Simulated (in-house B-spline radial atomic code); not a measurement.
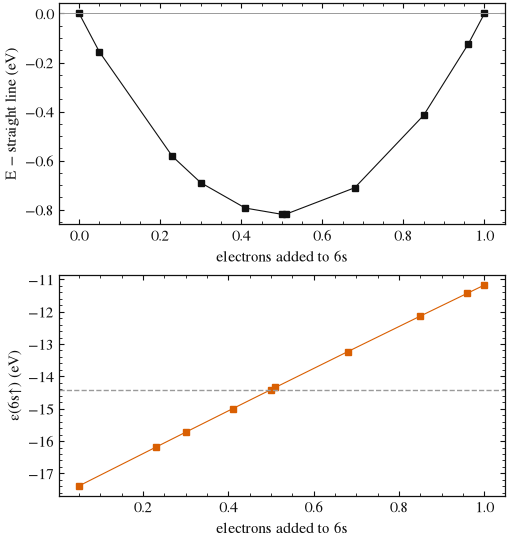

All numbers are computed, not measured: non-relativistic BLYP, spin-polarised, spherical fractional occupations, point nucleus, basis-set limit (an in-house B-spline radial code). The occupation of the 6s shell is varied from W²⁺ ([Xe] 4f14 5d4 (high spin)) to W⁺ ([Xe] 4f14 5d4 6s1 (high spin)), with spherical fractional occupations. The plot shows the total energy less the straight line between the end points, and the eigenvalue of 6s↑ (the dashed line is minus the energy to take the whole electron out).

Question: Is the energy convex or concave in the occupation, and by how much?

Answer: The curve is convex (below the straight line), with the largest deviation among the points computed, −0.82 eV, at 0.5. The end points differ by 14.4 eV, the energy to take the electron out. The eigenvalue, which is the slope of the energy (Janak's theorem), moves from −17.4 eV at 0.05 to −11.2 eV at 1; for a straight line it would stay constant, and a parabola would sag by an eighth of this change, scaled to a whole electron, 0.82 eV. Convexity is the delocalisation error: fractional charges are too low in energy.

Timing: 11 timed runs behind this took 0.11 to 0.21 s of wall time each (median 0.13 s), on one thread (processor not recorded).
